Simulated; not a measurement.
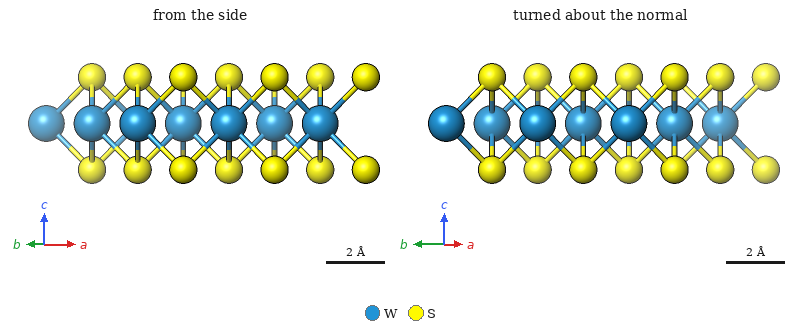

A ball-and-stick picture of a periodic sheet, seen from the side and turned about the normal. The surface normal points up in side views; the vacuum is left out. 3×3 cells are drawn in the plane, with atoms at the edges repeated.

The cell holds 1 W, 2 S.

### How is each face terminated?

The top face ends in S, the bottom face in S. The two faces are alike.

### Read the thickness off the scale bar.

About 3.2 Å from the lowest to the highest atom.

### What is the stacking of atomic planes, top to bottom?

Three planes: S / W / S.

### Describe the bonded network.

About every W there are six S in a trigonal prismatic arrangement at about 2.4 Å. About every S there are three W in a trigonal pyramidal arrangement at about 2.4 Å. Not all metal-metal contacts are counted. The bonds build WS2 layers parallel to the surface.

Provenance: a structure listed in the Materials Project. The cell was then strained or its atoms displaced on purpose. It was the input of a calculation with the program.

At this level of theory the run's own cell isn't at rest (forces up to 1.1 eV/Å), so its distances can differ from those at equilibrium, the more so the softer the solid.

The PBEsol single point behind this (3 atoms in its input) took 6.9 s of wall time on one thread of Intel Xeon 6975P-C (Granite Rapids), with a peak memory of 0.44 GiB. The command was `dft run input.yaml --threads 1 --pin off --max-ram 2560MiB --backend cpu --events-out ev --progress --plain --runs-dir out`. The host was shared, and the program was a development build.
